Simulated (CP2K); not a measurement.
**Energy of LaBi along an even scaling of the cell**

System: LaBi (2 atoms in the cell).
Method: Kohn-Sham DFT of a periodic cell, LDA, GTH-PADE with UZH-TZVP basis, no spin polarisation (CP2K 2026.2).

The 6 runs differ only in the geometry, by an even scaling of the cell at fixed fractional positions. The structure derives from an entry of the Crystallography Open Database.

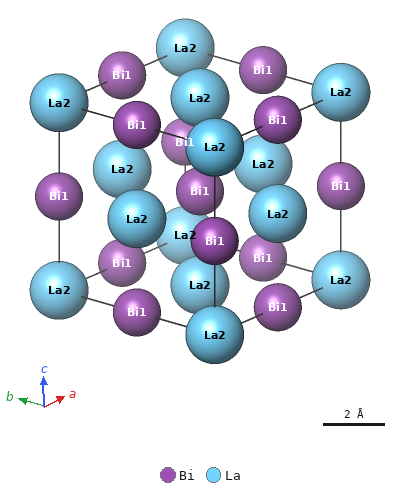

Figure 1. The structure of run 4 (spheres-only view of the cell 4 times as large as that of the calculation, set on its symmetry axes, seen at an oblique angle; atoms are numbered from 1 in the order of the input). An atom can appear more than once, as a periodic image.

**Input of run 4**
```
&GLOBAL
  PROJECT labi_eos
  RUN_TYPE ENERGY_FORCE
  PRINT_LEVEL LOW
&END GLOBAL
&FORCE_EVAL
  METHOD QS
  STRESS_TENSOR ANALYTICAL
  &DFT
    BASIS_SET_FILE_NAME BASIS_MOLOPT_UZH
    BASIS_SET_FILE_NAME BASIS_MOLOPT_UCL
    POTENTIAL_FILE_NAME GTH_POTENTIALS
    WFN_RESTART_FILE_NAME previous-RESTART.kp
    &MGRID
      CUTOFF 450
      REL_CUTOFF 60
      NGRIDS 4
    &END MGRID
    &QS
      METHOD GPW
      EPS_DEFAULT 1.0E-10
    &END QS
    &KPOINTS
      SCHEME MONKHORST-PACK 7 7 7
      GAMMA_CENTERED T
      SYMMETRY T
      SYMMETRY_BACKEND SPGLIB
    &END KPOINTS
    &SCF
      SCF_GUESS RESTART
      EPS_SCF 1.0E-6
      MAX_SCF 100
      ADDED_MOS 15
      CHOLESKY OFF
      EPS_EIGVAL 1.0E-7
      &DIAGONALIZATION ON
        ALGORITHM STANDARD
      &END DIAGONALIZATION
      &MIXING ON
        METHOD BROYDEN_MIXING
        ALPHA 0.4
        BETA 1.5
        NBUFFER 8
      &END MIXING
      &SMEAR ON
        METHOD FERMI_DIRAC
        ELECTRONIC_TEMPERATURE [K] 116.045
      &END SMEAR
    &END SCF
    &XC
      &XC_FUNCTIONAL
        &LDA_X
        &END LDA_X
        &LDA_C_PW
        &END LDA_C_PW
      &END XC_FUNCTIONAL
    &END XC
    &PRINT
      &KPOINTS ON
      &END KPOINTS
      &MULLIKEN ON
      &END MULLIKEN
      &MO ON
        ENERGIES T
        OCCUPATION_NUMBERS T
        &EACH
          QS_SCF 0
        &END EACH
        ADD_LAST NUMERIC
      &END MO
    &END PRINT
  &END DFT
  &SUBSYS
    &CELL
      A 4.6728996695 0.0000000000 0.0000000000
      B 2.3364498347 4.0468498231 0.0000000000
      C 2.3364498347 1.3489499410 3.8154066032
      PERIODIC XYZ
    &END CELL
    &COORD
      SCALED
      Bi  0.5000000000 0.5000000000 0.5000000000
      La  0.0000000000 0.0000000000 0.0000000000
    &END COORD
    &KIND Bi
      BASIS_SET TZVP-MOLOPT-PBE-GTH-q5
      POTENTIAL GTH-PADE-q5
    &END KIND
    &KIND La
      BASIS_SET TZVP-MOLOPT-SR-GTH-q11
      POTENTIAL GTH-PADE-q11
    &END KIND
    &PRINT
      &ATOMIC_COORDINATES ON
      &END ATOMIC_COORDINATES
      &CELL ON
      &END CELL
    &END PRINT
  &END SUBSYS
  &PRINT
    &FORCES ON
    &END FORCES
    &STRESS_TENSOR ON
    &END STRESS_TENSOR
  &END PRINT
&END FORCE_EVAL
```

Command:
```bash
OMP_NUM_THREADS=1 cp2k.psmp -i labi_eos.inp -o labi_eos.out
```

Lattice vectors (Å) and fractional positions of run 4:
```
   4.672900    0.000000    0.000000
   2.336450    4.046850    0.000000
   2.336450    1.348950    3.815407
Bi  0.500000  0.500000  0.500000
La  0.000000  0.000000  0.000000
```

Run 5 differs from it as follows:
```diff
-      A 4.6728996695 0.0000000000 0.0000000000
-      B 2.3364498347 4.0468498231 0.0000000000
-      C 2.3364498347 1.3489499410 3.8154066032
+      A 4.7032440241 0.0000000000 0.0000000000
+      B 2.3516220120 4.0731288051 0.0000000000
+      C 2.3516220120 1.3577096017 3.8401826649
```

**Results, with one run withheld**

| run | volume per atom (Å³) | free energy per atom, from the lowest run given (meV) | pressure (GPa) |
| --- | --- | --- | --- |
| 1 | 33.246 | 7.77 | 2.21 |
| 2 | 33.954 | 1.03 | 0.86 |
| 3 | 34.661 | 0.00 | −0.37 |
| 4 | 36.076 | 12.80 | −2.45 |
| 5 | 36.783 | ? | ? |
| 6 | 37.490 | 42.13 | −4.13 |

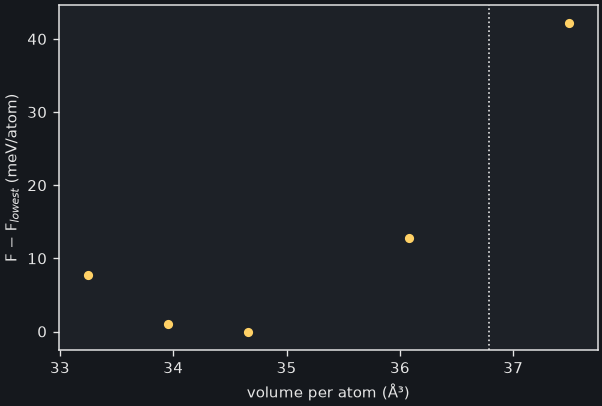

Figure 2. Free energy per atom of the runs given; the dotted line marks run 5.

What should run 5 give?

A cubic polynomial in V^(−2/3) (the Birch–Murnaghan form), fitted to the 5 runs given, misses them by under 0.01 meV per atom. With x = V^(−2/3) − 0.09340 Å⁻², it reads F = 1.5547 − 3377 x + 1.5745e+06 x² + 2.4019e+06 x³ (meV per atom). At run 5 it gives 25.61 meV per atom, and the run itself gives 25.62. The slope of the fit gives a pressure −dF/dV of −3.34 GPa there, and the run prints −3.34 GPa. The fit has its minimum at 34.440 Å³ per atom, where V d²F/dV² gives 58.4 GPa: the bulk modulus at this level, since symmetry fixes the shape and the positions.

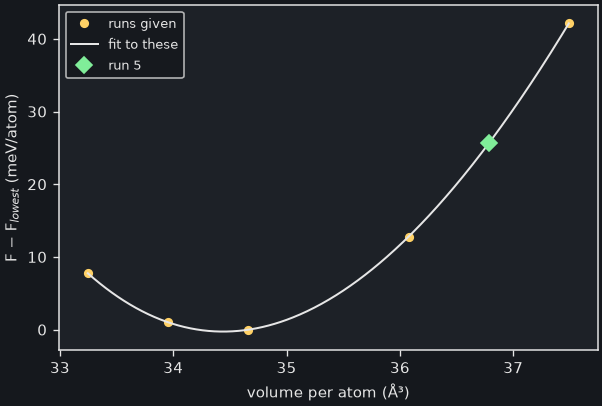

Figure 3. The fit and the withheld run.

**Some lines of the output (run 5)**
```
[...]
 MO| E(Fermi):            0.216006 a.u.          5.877821 eV
 MO| Band gap:            0.150797 a.u.          4.103403 eV
 MO| Band gap:            0.101583 a.u.          2.764218 eV
 MO| Band gap:            0.045192 a.u.          1.229725 eV
 MO| Band gap:            0.038594 a.u.          1.050191 eV
 MO| Band gap:            0.092863 a.u.          2.526925 eV
 MO| Band gap:            0.143304 a.u.          3.899512 eV
 MO| Band gap:            0.116849 a.u.          3.179621 eV
 MO| Band gap:            0.081989 a.u.          2.231032 eV
 MO| Band gap:            0.081018 a.u.          2.204623 eV
 MO| Band gap:            0.112301 a.u.          3.055871 eV
 MO| Band gap:            0.115198 a.u.          3.134705 eV
 MO| Band gap:            0.139092 a.u.          3.784877 eV
 MO| Band gap:            0.104835 a.u.          2.852702 eV
```

Notes: Spin–orbit coupling is left out, which matters for Bi.

Run times: 6 timed runs behind this (LDA single point; inputs of 2 atoms) took 61 to 92 s of wall time each (median 72 s), on one thread of Arm Neoverse V2. The hosts were shared with other jobs.
